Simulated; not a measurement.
# H₂Cl (doublet): one geometry, many settings at distance Cl1–H2 along a hydrogen transfer = 1.486 Å

What do other methods and options give for H₂Cl (doublet) at this geometry, and how long do they take?

Method: the settings change from run to run; program: unnamed code, Gaussian basis.

5 further runs of the same task are left out: 1 for a mislabelled method, 3 that didn't finish, 1 set aside as unsound or not needed.

### 1 The geometry

The geometry derives from fragments relaxed apart (PBE0/def2-TZVP) and kept rigid, so it is no stationary point. A hydrogen atom is moved between rigid fragments.

3 atoms, charge 0, spin multiplicity 2.

Atoms are counted from 1 here; the program's logs count them from 0.

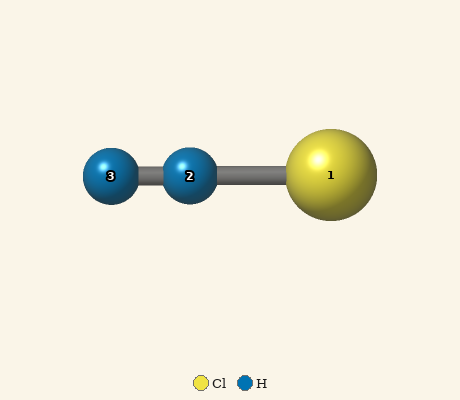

The structure; chlorine yellow, hydrogen blue; atoms are numbered from 1 in the order of the file.

### 2 HF/6-31G*

in.yaml

```yaml
crystal:
  periodic: [false, false, false]
  atoms:
    - {symbol: Cl, position_ang: [0.000000, 0.000000, -1.266667]}
    - {symbol: H, position_ang: [0.000000, 0.000000, 0.219333]}
    - {symbol: H, position_ang: [0.000000, 0.000000, 1.047333]}
basis:
  gaussian: {orbitals: "6-31G*", fitting: {mean_field: def2-universal-jkfit}}
magnetization: {spin_polarized: false, initial_magnetization: 1}
hamiltonian: {xc: hf}
accuracy: high
output: {forces: true, orbitals: {seedname: orbitals}}
```

On the command line:

```bash
$ dft run in.yaml --threads 1 --pin off --events-out ev --progress --plain --max-ram 2393MiB
```

Output:

```text
Functional definition: HF
  name "HF"
  cite "Fock, Z. Phys. 61, 126 (1930) doi:10.1007/BF01340294"
  parent pbe
  exchange = exact_x
  correlation = 0
164 factors; integrals over basis functions are off by at most 8.2e-2 eV
mean field evaluation 1: about -12531.0288 eV, gradient 9.7e0 eV
mean field evaluation 2: about -12531.4726 eV, gradient 4.4e0 eV
mean field evaluation 4: about -12531.5507 eV, gradient 4.3e-1 eV
mean field evaluation 8: about -12531.5575 eV, gradient 1.7e-8 eV
mean field -12531.55750727 eV, -460.5262441972 hartree, gradient 1.7e-8 eV, S^2 0.750000; 0 other end points of the search recorded, 0 dependent functions left out
the calculation of the forces begins
reference -12531.55750727 eV, -460.5262441972 hartree; 10, 9 occupied and 13, 14 virtual orbitals, 164 factors
Total energy: -12531.55750727 eV, -460.5262441972 hartree
Atom 0 at     0.000000     0.000000    -1.266667 Å, force    -0.000000     0.000000    -1.965174 eV/Å
Atom 1 at     0.000000     0.000000     0.219333 Å, force     0.000000     0.000000     2.024509 eV/Å
Atom 2 at     0.000000     0.000000     1.047333 Å, force     0.000000    -0.000000    -0.059335 eV/Å
Dipole moment:    -0.000000     0.000000     0.277717 e Å
```

Wall time 0.09 s (1 thread of Arm Neoverse V1, shared host).

### 3 CCSD on ROHF/cc-pVTZ-DK

in.yaml

```yaml
crystal:
  periodic: [false, false, false]
  atoms:
    - {symbol: Cl, position_ang: [0.000000, 0.000000, -1.266667]}
    - {symbol: H, position_ang: [0.000000, 0.000000, 0.219333]}
    - {symbol: H, position_ang: [0.000000, 0.000000, 1.047333]}
basis:
  gaussian: {orbitals: cc-pVTZ-DK}
magnetization: {spin_polarized: false, initial_magnetization: 1}
correlation: {method: ccsd, electrons: outside_noble_gas, diis_vectors: 12}
```

Same command.

Output, cut to the lines that bear on the results:

```text
Functional definition: HF
  name "HF"
  cite "Fock, Z. Phys. 61, 126 (1930) doi:10.1007/BF01340294"
  parent pbe
[...]
345 factors; integrals over basis functions are off by at most 1.4e-3 eV
[...]
mean field -12571.15712104 eV, -461.9815031618 hartree, gradient 1.6e-6 eV, S^2 0.750000; 1 other end points of the search recorded, 0 dependent functions left out
determinant -12571.15712104 eV, -461.9815031618 hartree, with singles and doubles -12577.94444727 eV, -462.2309328004 hartree
determinant -12569.66487256 eV, -461.9266640417 hartree, with singles and doubles -12576.18339845 eV, -462.1662154496 hartree
5 core orbitals not correlated: weight in the atoms' cores, before any rotation towards them, 1.000 or more for the frozen orbitals, at most 0.000 for the correlated occupied ones
reference -12571.15712104 eV, -461.9815031618 hartree; 5, 4 occupied and 52, 53 virtual orbitals, 345 factors
second order -5.92361346 eV of doubles, -0.15671096 eV of singles
cycle   1  -6.72025058 eV  change   -2.2e-1 eV  update   1.2e-2
[...]
cycle   8  -6.72883023 eV  change   -2.7e-6 eV  update   4.1e-6
Total energy: -12577.88595127 eV, -462.2287831117 hartree
Relativity: scalar
```

It took 1.4 s on 1 thread of Arm Neoverse V1, shared host.

From the report: correlation -6.7288 eV; T1 0.020; largest double amplitude 0.06.

### 4 CCSD on ROHF/aug-cc-pVDZ

Changes to in.yaml since step 3:

```diff
@@ -7,4 +7,5 @@
 basis:
-  gaussian: {orbitals: cc-pVTZ-DK}
+  gaussian: {orbitals: aug-cc-pVDZ}
 magnetization: {spin_polarized: false, initial_magnetization: 1}
-correlation: {method: ccsd, electrons: outside_noble_gas, diis_vectors: 12}
+correlation: {method: ccsd, electrons: outside_noble_gas}
+output: {forces: true}
```

Same command.

Output, cut to the lines that bear on the results:

```text
Functional definition: HF
  name "HF"
  cite "Fock, Z. Phys. 61, 126 (1930) doi:10.1007/BF01340294"
  parent pbe
[...]
434 factors; integrals over basis functions are off by at most 7.7e-4 eV
[...]
mean field -12532.42089906 eV, -460.5579732606 hartree, gradient 8.9e-6 eV, S^2 0.750000; 1 other end points of the search recorded, 0 dependent functions left out
determinant -12532.42089906 eV, -460.5579732606 hartree, with singles and doubles -12537.85415434 eV, -460.7576417093 hartree
determinant -12530.90030780 eV, -460.5020925622 hartree, with singles and doubles -12536.02894156 eV, -460.6905663766 hartree
5 core orbitals not correlated: weight in the atoms' cores, before any rotation towards them, 1.000 or more for the frozen orbitals, at most 0.000 for the correlated occupied ones
reference -12532.42089906 eV, -460.5579732606 hartree; 5, 4 occupied and 35, 36 virtual orbitals, 434 factors
second order -4.70911950 eV of doubles, -0.15013222 eV of singles
cycle   1  -5.41526211 eV  change   -1.4e-1 eV  update   1.6e-2
[...]
cycle  10  -5.42472635 eV  change    2.1e-7 eV  update   8.3e-7
[...]
Total energy: -12537.84562542 eV, -460.7573282771 hartree
Atom 0 at     0.000000     0.000000    -1.266667 Å, force     0.000000     0.000000    -1.265587 eV/Å
Atom 1 at     0.000000     0.000000     0.219333 Å, force     0.000000    -0.000000     0.076576 eV/Å
Atom 2 at     0.000000     0.000000     1.047333 Å, force    -0.000000     0.000000     1.189011 eV/Å
Dipole moment:     0.000000     0.000000     0.245122 e Å
```

Wall time 2.1 s (1 thread of Arm Neoverse V1, shared host).

From the report: correlation -5.4247 eV; T1 0.020; largest double amplitude 0.05.

### 5 CCSDTQ on ROHF/6-31G

Changes to in.yaml since step 4:

```diff
@@ -7,5 +7,5 @@
 basis:
-  gaussian: {orbitals: aug-cc-pVDZ}
+  gaussian: {orbitals: 6-31G, point_charges: [{charge: 1.00, position_ang: [3.723, 0.183, 0.885]}]}
 magnetization: {spin_polarized: false, initial_magnetization: 1}
-correlation: {method: ccsd, electrons: outside_noble_gas}
-output: {forces: true}
+correlation: {method: ccsdtq, electrons: outside_noble_gas}
+scf: {lower_state_search: off}
```

Launched as before.

Output, cut to the lines that bear on the results:

```text
Functional definition: HF
  name "HF"
  cite "Fock, Z. Phys. 61, 126 (1930) doi:10.1007/BF01340294"
  parent pbe
[...]
314 factors; integrals over basis functions are off by at most 1.1e-7 eV
[...]
mean field -12531.29879635 eV, -460.5167367464 hartree, gradient 2.7e-6 eV, S^2 0.750000; 0 other end points of the search recorded, 0 dependent functions left out
5 core orbitals not correlated: weight in the atoms' cores, before any rotation towards them, 1.000 or more for the frozen orbitals, at most 0.000 for the correlated occupied ones
reference -12531.29879635 eV, -460.5167367464 hartree; 5, 4 occupied and 7, 8 virtual orbitals, 314 factors
second order -1.42538530 eV of doubles, -0.10670216 eV of singles
cycle   1  -1.78582142 eV  change   -2.5e-1 eV  update   4.3e-2
[...]
cycle  14  -1.93519754 eV  change    2.2e-7 eV  update   4.6e-7
Total energy: -12533.23399389 eV, -460.5878539442 hartree
Checks for a lower state left out: stability, starts, cluster_reference, orbital_swaps, neighbouring_geometries, increment
```

Wall time 6.5 s (1 thread of Arm Neoverse V1, shared host).

From the report: correlation -1.9352 eV; T1 0.023; largest double amplitude 0.08.

### 6 The runs in one table

| level | correlated | functions | energy (eV) | time |
| --- | --- | --- | --- | --- |
| HF/6-31G* |  | 23 | -12531.5575 | 0.09 s |
| CCSD on ROHF/cc-pVTZ-DK | outside noble gas | 62 | -12577.8860 | 1.4 s |
| CCSD on ROHF/aug-cc-pVDZ | outside noble gas | 45 | -12537.8456 | 2.1 s |
| CCSDTQ on ROHF/6-31G (beside a point charge) | outside noble gas | 17 | -12533.2340 | 6.5 s |

### 7 What came out

| quantity | value |
| --- | --- |
| runs | 4 |
| quickest | HF/6-31G*, 0.09 s |
| slowest | CCSDTQ on ROHF/6-31G (beside a point charge), 6.5 s |

**Reading.** Total energies in different bases, with other cores or another treatment of relativity can't be set against each other. CCSDTQ on ROHF/6-31G (beside a point charge) took 73 times as long as HF/6-31G*; the jobs differ in more than the method.
